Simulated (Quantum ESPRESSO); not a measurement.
# Phonon dispersion of Li₂O

Li₂O, cubic, space group Fm3̄m (No. 225), a = 4.491 Å. Frequencies computed with LDA in Quantum ESPRESSO by linear response on a 4 × 4 × 4 mesh of wavevectors (a plane-wave cutoff of 1252 eV and 8 × 8 × 8 k-points), at the computed lattice constants. The density of states beside it is slightly smoothed.

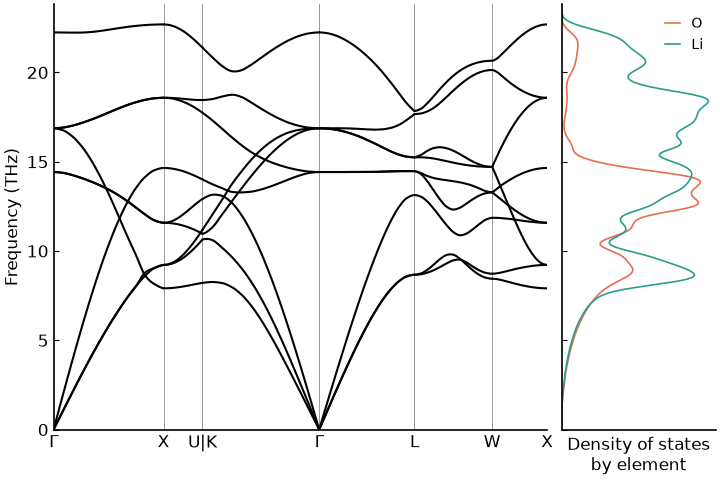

## Read from the plot

1. What do the slopes of the acoustic branches at Γ tell?
2. What is the highest frequency on the path, in THz and in cm⁻¹?
3. Which of the acoustic branches coincide along a line from Γ?
4. How many atoms does the primitive cell hold, judging by the number of branches?

## Answers

1. The slopes of the acoustic branches next to Γ give speeds of sound towards X of 5.5 km/s for the two transverse waves and 10.3 km/s for the longitudinal one.
2. 22.69 THz, which is 757 cm⁻¹.
3. Along Γ–L, for example, the two lowest branches coincide: they are the transverse acoustic pair, which reaches 8.67 THz at L.
4. Three: there are 9 branches, three for each atom.

Measured cost of this study's runs, whether or not they are used above (LDA, Li2O, 3 atoms, k-mesh 8×8×8, cutoff 92 Ry), on shared hosts:

| program | run | q-mesh | hardware | wall time |
| --- | --- | --- | --- | --- |
| Quantum ESPRESSO's pw.x | SCF | – | 4 MPI ranks of Arm Neoverse V1 | 4 s |
| Quantum ESPRESSO's ph.x | phonons by linear response | 4×4×4 | 4 MPI ranks of Arm Neoverse V1 | 28 min |
| Quantum ESPRESSO's matdyn.x | phonon dispersion | 4×4×4 | 1 thread of Arm Neoverse V1 | 0.5 s |

Each time is that of one step. Some steps read the files of earlier runs, which need not all be listed here.

[This study's Quantum ESPRESSO runs used version 7.5.]
